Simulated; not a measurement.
# Magnetic order in a calculation of CrN

CrN (space group P4/nmm, No. 129). Collinear spins, PBEsol. Red arrows stand for moments up, blue ones for moments down; the arrows' direction in space is only a way to draw them. Other atoms are drawn small. Thin lines mark a cell that repeats in the calculation.

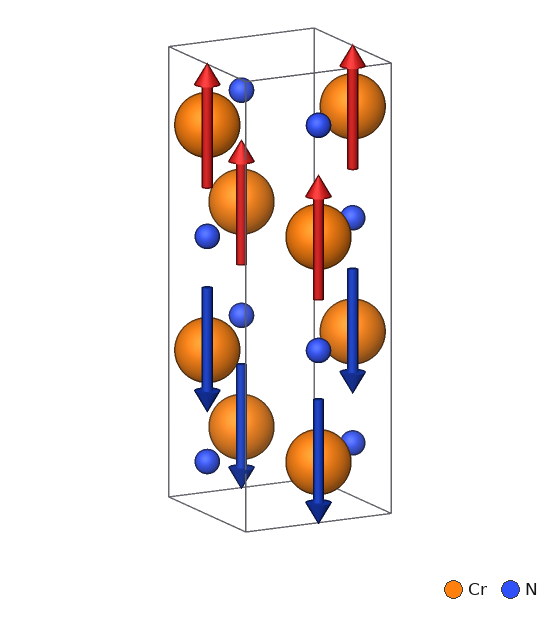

The Cr atoms carry 1.88 μB each, as the program attributes them to the atoms. Counted once each, as many moments point up as down, so the order is antiferromagnetic; the picture shows some atoms more than once. Seen from any one Cr atom, all four Cr at 2.81 Å are parallel; all four Cr at 2.93 Å are parallel; all four Cr at 3.05 Å are antiparallel. One run doesn't tell whether another order has a lower energy.

Cost of the run (SCF, PBEsol, spin-polarised, CrN, 8 atoms, k-mesh 8×8×4, cutoff 420 eV): 12 s of wall time on 4 threads of Arm Neoverse V1, shared host.
